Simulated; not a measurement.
# Phonon-limited resistivity of YbP (Fm-3m), part 2 of 3

The plan: relax YbP (Fm-3m), check its phonons, and, if the lattice is stable, compute its Eliashberg function and ρ(T).

DFT PBEsol, scalar-relativistic, plane waves, PAW.

So far. Step 2 (Relaxing cell and atoms): The largest force is now zero by symmetry and the largest stress component 0.029 GPa, small enough for phonons. The relaxed cell has a = 5.516 Å (conventional setting).

## 3. Phonons: q 2×2×2, k 6×6×6

Before any scattering is computed, the phonons show whether the structure is a minimum.

Contents of input.yaml:

```yaml
crystal:
  lattice:
    - [0.0, 2.7580056337, 2.7580056337]
    - [2.7580056337, 0.0, 2.7580056337]
    - [2.7580056337, 2.7580056337, 0.0]
  atoms:
    - { symbol: Yb, position: [0.5, 0.5, 0.5] }
    - { symbol: P, position: [0.0, 0.0, 0.0] }
kpoints:
  mp_grid: { grid: [6, 6, 6] }
hamiltonian:
  xc: pbesol
scf:
  occupations: { method: methfessel_paxton, width: 0.2 }
output:
  eigenvalues: true
phonons:
  method: dfpt
  qmesh: [2, 2, 2]
  temperatures: { t_max: 1000, t_step: 50 }
  qpath:
    path:
      - [[0.0, 0.0, 0.0], [0.5, 0.0, 0.5], [0.625, 0.25, 0.625]]
      - [[0.375, 0.375, 0.75], [0.0, 0.0, 0.0], [0.5, 0.5, 0.5], [0.5, 0.25, 0.75], [0.5, 0.0, 0.5]]
    npoints: 10
```

On the command line:

```sh
$ dft run input.yaml --threads 4 --pin off --max-ram 10240MiB --backend cpu --events-out ev --progress --plain --runs-dir out
```

Numbers of over 12 decimals in the logs are rounded to 6 here.

The log of the run:

```text
[...]
Crystal: 2 atoms, lattice volume = 41.958 Å³
Basis set: ecut = 420 eV, 869 PW (Γ), exchange–correlation on 54×54×54 points (8 copies of the dense FFT grid, shifted against one another)
Bands: 19, of which v1, the nominal top of the filled ones, is band 15 counted from 1 (14 counted from 0)
Symmetry: 48 space group operations
k-points: 16 of 216
[...]
SCF iter   1: F=—  HF=-14420.434821 eV  |F-HF|=—  |Δ(HF+E_count)|=         —  Δρ=1.74e-1  dr2=1.25e1  ethr=3.10e-3  ⟨swp⟩=5.6  Hψ=1451  notcnv=0
[...]
SCF iter  14: F=-14419.028592 eV  HF=-14419.028592 eV  |F-HF|=3.64e-12  |Δ(HF+E_count)|=    0.00e0  S|Δr|=    0.00e0  Δρ=3.22e-8  dr2=3.35e-13  ethr=1.00e-12  ⟨swp⟩=6.2  Hψ=1442  notcnv=0
SCF 1 converged in 14 iterations: F = -14419.028592 eV  dr2 = 3.35e-13
[...]
phonons: the bands overlap, so this run is a metal and interpolates without the dipole-dipole term. If the crystal is really an insulator or semiconductor, its LO-TO splitting is missing
NSCF: frozen V_eff on 16 k-points
WARN: eigensolver did not converge in 2 slots of this pass, the one above among them; of largest residual over every band (k=2): 1 band(s) unlocked (lowest unlocked band 18, counted from 0; max residual 2.18e-3 eV among the unlocked bands, 2.18e-3 eV over every band); of lowest unlocked band (k=2): band 18
[...]
DFPT response loops at q = (0, 0, 0) (fractional): preconditioner auto → Kerker (q_TF=auto, 2.565 Å⁻¹) (partly filled bands, converged f_vac=0.000); β = 1.00, the filter's whole step (`scf.mixing.beta` (0.50) is not read by the response loops under this deck's `scf.mixing.preconditioner`; to damp them name `kerker` or `kerker_dos`, under which they read `scf.mixing.beta`, and type it under 1.00, their step now; both keys bind the ground state too); Broyden in place of MSR1
[...]
SCF converged after 14 iterations
Stability not checked: this state was not tested for a lower state beside it, because cold or Methfessel-Paxton smearing, or corrected tetrahedra, fill the levels in a way that the test cannot read (fill_not_monotonic; see scf.lower_state_search)
Free energy (F): -14419.028592 eV
[...]
Internal energy: -14419.130504 eV  (E = F + TS)
E sigma→0 (E₀):  -14419.054070 eV
Entropy (-TS):   0.101912 eV (50.956 meV/atom)
Fermi energy:    11.585674 eV
[...]
--- Band table (eV; the first three rows and the last of 16) ---
  k-point 0: bands = [... 11 lower, 11.3689, 13.1198, 13.1198, 13.1198, 14.3271, 14.3271, 14.3271, 15.2996]
  k-point 1: bands = [... 11 lower, 11.3697, 11.7490, 12.1215, 12.1215, 14.8359, 14.9539, 14.9539, 16.8656]
  k-point 2: bands = [... 11 lower, 11.3713, 11.4002, 11.4054, 11.4054, 15.4758, 16.4098, 16.4098, 19.4447]
  k-point 15: bands = [... 11 lower, 11.3038, 11.3262, 11.4081, 11.5193, 14.3862, 16.4994, 17.4725, 18.6179]
--- Phonons (Γ-DFPT): 2 representative perturbations + reference (Σ response iterations 6) ---
  ASR residual: 3.131e-5 → 0.000e0 eV/Å²; symmetrization residual: 1.091e-6 eV/Å²
  ASR residual per site (eV/Å²): 3.13e-5 4.17e-6
  Γ frequencies (cm⁻¹): 0.00 0.00 0.00 253.29 253.29 253.29
--- Phonons (arbitrary-q DFPT): 3 irreducible q on the 2×2×2 mesh ---
  q = [0.0000, 0.0000, 0.0000] (star 1, of the zone-centre solve; hermiticity 3.52e-7, symmetrization 4.60e-12): -0.00 0.00 0.00 253.29 253.29 253.29
  q = [0.0000, 0.0000, -0.5000] (star 4, 2 solved perturbations on 68 of 216 k-point pairs; hermiticity 1.60e-13, symmetrization 4.37e-12): 105.93 105.93 133.19 232.97 232.97 251.24
  q = [0.0000, -0.5000, -0.5000] (star 3, 4 solved perturbations in 152 linear systems a pass and spin channel, the states on 46 of 216 k-point pairs; hermiticity 8.05e-7, symmetrization 4.87e-13): 77.05 77.05 106.64 256.88 256.88 270.99
  sum rule: each row above includes the acoustic sum rule's correction from the zone centre's row sums; it moved no ω² by more than (0.22 cm⁻¹)²
  mesh force constants: q→R imaginary residual 3.74e-17; ASR residual 3.131e-5 → 0.000e0 eV/Å²; symmetrization residual 1.776e-15 eV/Å²
  interpolated dispersion: 62 rows × 6 modes
  density of states and harmonic sums: on the 20×20×20 q-mesh, interpolated from the force constants of a 2×2×2 supercell (no non-analytic term)
  largest difference from the sums on the solved wave vectors: F 8.58e-2 eV, S 1.18e-4 and C_V 3.23e-5 eV/K
  zero-point energy: 0.064101 eV/cell   skipped modes (ω ≤ 0): 3   left out of the sums: 6.25e-5 of the cell's modes: C_V's classical limit lies that fraction below 3 k_B per atom; for a crystal, a wire or a layer, F and S can be off by more, and a phonons.interpolated_qmesh denser along its periods is the remedy for the sampling
```

Elapsed: 12 s, on 4 threads of Arm Neoverse V1, shared host; peak memory 0.48 GiB; 42 s of CPU time.

In the SCF lines HF is the Harris–Foulkes energy and dr2 the Hartree energy of the density residual, in eV; the loop may stop once dr2 is under the threshold and the program's other checks hold. Hψ counts applications of the Hamiltonian.

Numbers from this step:

```yaml
zero_point_energy: 0.06410 eV/cell
share_of_imaginary_modes_in_the_plain_interpolation_between_solved_wavevectors: 0
highest_frequency_solved_or_plainly_interpolated: 271 cm⁻¹
debye_temperature_second_moment: 352 K
```

Solved on the 2×2×2 mesh alone; all other wavevectors are interpolated. The phonon branches at the labelled points (cm⁻¹):

```csv
point,branch 1,branch 2,branch 3,branch 4,branch 5,branch 6
Γ,0,0,0,253,253,253
X,77,77,107,257,257,271
U,93,100,104,248,253,265
jump to K,93,100,104,248,253,265
Γ,0,0,0,253,253,253
L,106,106,133,233,233,251
W,94,94,113,241,262,262
X,77,77,107,257,257,271
```

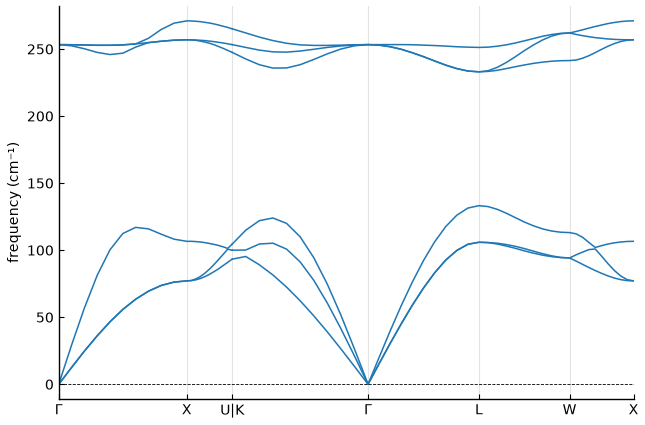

Phonon branches along the path.

Lowest modes at the softest wavevector of the mesh. The modes at q = (0.500, 0.000, 0.500) (shares of kinetic energy by element, %):

```csv
mode,frequency (cm⁻¹),Yb %,P %
1,77.1,89,11
2,77.1,89,11
3,106.6,93,7
4,256.9,11,89
5,256.9,11,89
6,271.0,7,93
```

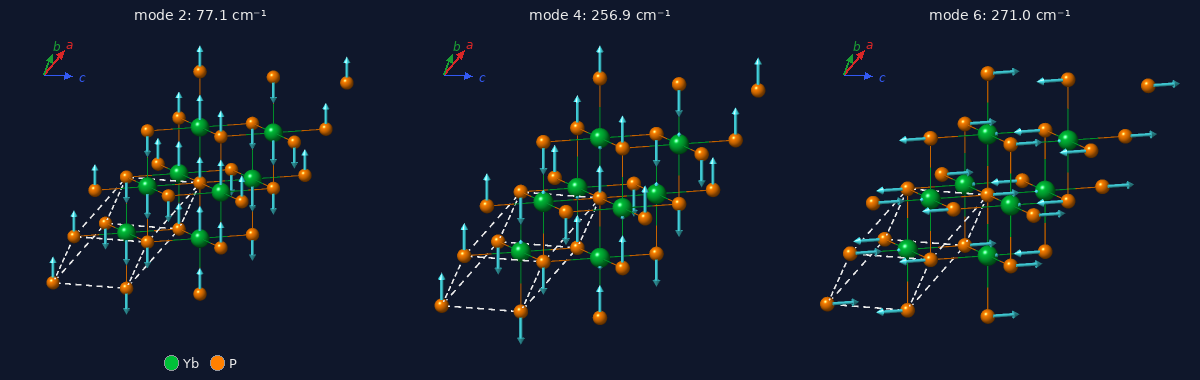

Displacement patterns of modes 2, 4 and 6 at q = (0.500, 0.000, 0.500); arrows are exaggerated. Bonds to atoms that aren't drawn are left out. 2×2×2 cells are drawn. The axes are those of the cell as run, not the conventional ones. Some periodic images of atoms are drawn too.

Among the solved wavevectors the lowest mode, translations apart, is 77.1 cm⁻¹, so these are real on this k mesh.

## 4. Coupling and resistivity: q 2×2×2, k 6×6×6, scattering 8×8×8

A first run on coarse meshes.

Edit input.yaml of step 3 so:

```diff
@@ -25 +25,6 @@
     npoints: 10
+  electrical_resistivity:
+    mesh: [8, 8, 8]
+    temperatures: [20.0, 50.0, 80.0, 100.0, 150.0, 200.0, 273.0, 300.0, 400.0, 500.0, 600.0, 800.0]
+  superconductivity: { mesh: [8, 8, 8], eliashberg_equations: false }
+  electron_occupations: "off"
```

The log of the run:

```text
[...]
Crystal: 2 atoms, lattice volume = 41.958 Å³
Basis set: ecut = 420 eV, 869 PW (Γ), exchange–correlation on 54×54×54 points (8 copies of the dense FFT grid, shifted against one another)
Bands: 19, of which v1, the nominal top of the filled ones, is band 15 counted from 1 (14 counted from 0)
Symmetry: 48 space group operations
k-points: 16 of 216
[...]
SCF iter   1: F=—  HF=-14420.434821 eV  |F-HF|=—  |Δ(HF+E_count)|=         —  Δρ=1.74e-1  dr2=1.25e1  ethr=3.10e-3  ⟨swp⟩=5.6  Hψ=1451  notcnv=0
[...]
SCF iter  14: F=-14419.028592 eV  HF=-14419.028592 eV  |F-HF|=3.64e-12  |Δ(HF+E_count)|=    0.00e0  S|Δr|=    0.00e0  Δρ=3.22e-8  dr2=3.35e-13  ethr=1.00e-12  ⟨swp⟩=6.2  Hψ=1442  notcnv=0
SCF 1 converged in 14 iterations: F = -14419.028592 eV  dr2 = 3.35e-13
[...]
SCF iter   1: F=—  HF=-14420.434821 eV  |F-HF|=—  |Δ(HF+E_count)|=         —  Δρ=1.74e-1  dr2=1.25e1  ethr=3.10e-3  ⟨swp⟩=5.6  Hψ=1451  notcnv=0
[...]
SCF iter  14: F=-14419.028592 eV  HF=-14419.028592 eV  |F-HF|=1.09e-11  |Δ(HF+E_count)|=  7.28e-12  S|Δr|=    0.00e0  Δρ=3.22e-8  dr2=3.33e-13  ethr=1.00e-12  ⟨swp⟩=3.2  Hψ=761  notcnv=0
SCF 2 converged in 14 iterations: F = -14419.028592 eV  dr2 = 3.33e-13
[...]
SCF converged after 14 iterations
[...]
Free energy (F): -14419.028592 eV
[...]
Internal energy: -14419.130504 eV  (E = F + TS)
E sigma→0 (E₀):  -14419.054070 eV
Entropy (-TS):   0.101912 eV (50.956 meV/atom)
Fermi energy:    11.585674 eV
[...]
--- Band table (eV; the first three rows and the last of 16) ---
  k-point 0: bands = [... 11 lower, 11.3689, 13.1198, 13.1198, 13.1198, 14.3271, 14.3271, 14.3271, 15.2996]
  k-point 1: bands = [... 11 lower, 11.3697, 11.7490, 12.1215, 12.1215, 14.8359, 14.9539, 14.9539, 16.8656]
  k-point 2: bands = [... 11 lower, 11.3713, 11.4002, 11.4054, 11.4054, 15.4758, 16.4098, 16.4098, 19.4447]
  k-point 15: bands = [... 11 lower, 11.3038, 11.3262, 11.4081, 11.5193, 14.3862, 16.4994, 17.4725, 18.6179]
[...]
ASR residual: 2.584e-5 → 0.000e0 eV/Å²; symmetrization residual: 1.371e-7 eV/Å²
  ASR residual per site (eV/Å²): 2.58e-5 4.25e-6
  Γ frequencies (cm⁻¹): 0.00 0.00 0.00 253.29 253.29 253.29
--- Phonons (arbitrary-q DFPT): 3 irreducible q on the 2×2×2 mesh ---
[...]
interpolated dispersion: 62 rows × 6 modes
[...]
--- Electrical resistivity: potentials and phonons of a 2×2×2 supercell ---
  scattering by harmonic phonons alone, with no dipole-dipole term; scattering by other electrons, impurities, surfaces and spin disorder is left out, and so is spin–orbit coupling
  the resistivity is that of a variational response, whose dependence on the energy is improved iteratively
  at the Fermi level of each mesh (of a tensor a third of its trace):
           mesh   spin    states/(eV spin)  plasma energy (eV)         λ      λ_tr    ħω_log (meV)
          8×8×8                     1.6126              3.7609    0.1093    0.1425          19.770
          4×4×4                     1.3653              2.8046    0.1101    0.1498          21.244
  resistivity on the deck's mesh, µΩ·cm:
     T (K)       trace/3  mesh converged            xx            yy            zz    lowest order   relaxation time
     20.00     1.3723e-2              no     1.3723e-2     1.3723e-2     1.3723e-2       2.3877e-2         2.0578e-2
     50.00     3.4923e-1              no     3.4923e-1     3.4923e-1     3.4923e-1       4.7219e-1         3.8792e-1
     80.00      1.1229e0              no      1.1229e0      1.1229e0      1.1229e0        1.4364e0          1.1585e0
    100.00      1.8270e0              no      1.8270e0      1.8270e0      1.8270e0        2.2729e0          1.8480e0
    150.00      3.8473e0              no      3.8473e0      3.8473e0      3.8473e0        4.5755e0          3.8166e0
    200.00      5.9007e0              no      5.9007e0      5.9007e0      5.9007e0        6.9018e0          5.8200e0
    273.00      8.8119e0              no      8.8119e0      8.8119e0      8.8119e0        1.0234e1          8.6674e0
    300.00      9.8722e0              no      9.8722e0      9.8722e0      9.8722e0        1.1453e1          9.7058e0
    400.00      1.3786e1              no      1.3786e1      1.3786e1      1.3786e1        1.5965e1          1.3538e1
    500.00      1.7752e1              no      1.7752e1      1.7752e1      1.7752e1        2.0533e1          1.7416e1
    600.00      2.1831e1              no      2.1831e1      2.1831e1      2.1831e1        2.5210e1          2.1398e1
    800.00      3.0443e1              no      3.0443e1      3.0443e1      3.0443e1        3.5064e1          2.9781e1
  mean free path at 20 K (of a tensor a third of its trace): 8381 nm by what each carries, 7325 by the Fermi surface alone
  Hall coefficient in a weak field at 20 K (a third of the trace): 2.290e-10 m³/C (how far it moves between the two finest meshes is not known); by each state's relaxation time: 2.508e-10 m³/C; by a constant relaxation time: 2.127e-10 m³/C
[...]
the resistivity times a path that all electrons share, by the Fermi surface of the deck's mesh alone (a third of the trace): 1.005e-15 Ω·m²
  not converged in the mesh (λ_tr; the resistivity at 20 K by 32.77 %; the resistivity at 50 K by 52.76 %; the resistivity at 80 K by 58.48 %; the resistivity at 100 K by 61.79 %; the resistivity at 150 K by 66.07 %; the resistivity at 200 K by 67.13 %; the resistivity at 273 K by 66.82 %; the resistivity at 300 K by 66.49 %; the resistivity at 400 K by 65.00 %; the resistivity at 500 K by 63.61 %; the resistivity at [...]
  vibrations of 8 cells: unjudged by the run; compare a larger repeat
  the changes of the potential over all sites missed a rigid shift's by 0.00 % (the site terms' by 0.00 %)
  between the force constants' wavevectors the phonons are obtained by Fourier interpolation alone: phonons.electron_occupations is off
--- Superconductivity: potentials and phonons of a 2×2×2 supercell ---
  pairing by harmonic phonons, in the closed forms alone; spin fluctuations are left out, and so is spin–orbit coupling
           mesh         λ    ħω_log (meV)  μ* declared at (meV)
          8×8×8    0.1093          19.770               24.603
          4×4×4    0.1101          21.244               25.449
  λ by the species' shares of the modes' patterns: Yb 0.0468, P 0.0625
  transition temperature on the deck's mesh (K), isotropic and anisotropic, restricted to the Fermi surface (FSR) and over the full bandwidth (FBW), and the last with the density of states resolved in a narrower window:
        μ*   McMillan   Allen–Dynes      iso. FSR      iso. FBW    aniso. FSR    aniso. FBW  narrow window
      0.08      0.000         0.000             -             -             -             -              -
      0.10      0.000         0.000             -             -             -             -              -
      0.12          -             -             -             -             -             -              -
      0.13          -             -             -             -             -             -              -
      0.14          -             -             -             -             -             -              -
      0.16          -             -             -             -             -             -              -
      0.20          -             -             -             -             -             -              -
  not judged without the Eliashberg equations: between neighbouring meshes, the two finest first, λ moves by 0.75 %
  vibrations of 8 cells: unjudged by the run; compare a larger repeat
[...]
```

Elapsed: 51 s, on 4 threads; peak memory 0.71 GiB; 3 min of CPU time.

Numbers from this step:

```
resistivity at 300 K                 : 9.872 μΩ cm
coupling constant λ                  : 0.1093
density of states at the Fermi level : 1.613 states/eV a spin and cell
log mean phonon energy ħω_log        : 19.77 meV
transport coupling constant λ_tr     : 0.1425, 0.1425, 0.1425 (xx, yy, zz)
Drude plasma energy                  : 3.761, 3.761, 3.761 eV (xx, yy, zz)
resistivity times mean free path     : 10.05, 10.05, 10.05 × 10⁻¹⁶ Ω m² (xx, yy, zz)
second-moment phonon energy ħω₂      : 24.60 meV
coupling λ by branch                 : 0.0175, 0.0147, 0.0142, 0.0258, 0.0203, 0.0168 (branches by rank of frequency)
```

Some points of the scattering mesh along the symmetry lines, up to three branches each (those of largest λ), at most 39 rows; the frequencies are those of the scattering step, which can differ from the solved and plainly interpolated ones; single rows converge slowly. Mode couplings:

```csv
q1,q2,q3,branch,ħω (meV),λ_q,half width (meV)
0.25,0,0.25,1,6.92,0.0309,0.00748
0.25,0,0.25,2,6.92,0.0309,0.00748
0.25,0,0.25,4,30.62,0.0492,0.234
0.5,0,0.5,1,9.55,0.0329,0.0152
0.5,0,0.5,2,9.55,0.0329,0.0152
0.5,0,0.5,4,31.85,0.0204,0.105
0.375,0.375,0.75,2,12.4,0.0201,0.0156
0.375,0.375,0.75,3,12.96,0.0296,0.0252
0.375,0.375,0.75,5,31.4,0.0282,0.141
0.125,0.125,0.25,1,5.35,0.0424,0.00615
0.125,0.125,0.25,4,30.37,0.0276,0.129
0.125,0.125,0.25,5,31.09,0.0344,0.168
0.25,0.25,0.25,4,30.29,0.0201,0.0935
0.25,0.25,0.25,5,30.29,0.0201,0.0935
0.25,0.25,0.25,6,31.36,0.0264,0.132
0.5,0.5,0.5,4,28.88,0.0144,0.0607
0.5,0.5,0.5,5,28.88,0.0144,0.0607
0.5,0.5,0.5,6,31.15,0.029,0.142
0.5,0.25,0.75,1,11.69,0.0253,0.0175
0.5,0.25,0.75,3,14.02,0.0305,0.0304
0.5,0.25,0.75,4,29.93,0.0467,0.212
0.5,0,0.5,1,9.55,0.0329,0.0152
0.5,0,0.5,2,9.55,0.0329,0.0152
0.5,0,0.5,4,31.85,0.0204,0.105
```

Some states were left unconverged by the eigensolver. By its own test the run is not converged in the mesh. λ = 0.109 and 9.87 μΩ cm at 300 K. The run's own test puts 66 % between its two finest meshes on the component of the resistivity at 300 K that moves most, so it is not converged.

(Continued in part 3 of 3.)

[Logs are printed without paths, hosts, clocks, repeated set-up lines and the standing remarks that a program may print on its own settings, such as how far it seeks lower states.]

[Hosts, paths, dates, database ids (printed as entryN), source tags and the programs' standing remarks are cut or masked in the printed files.]
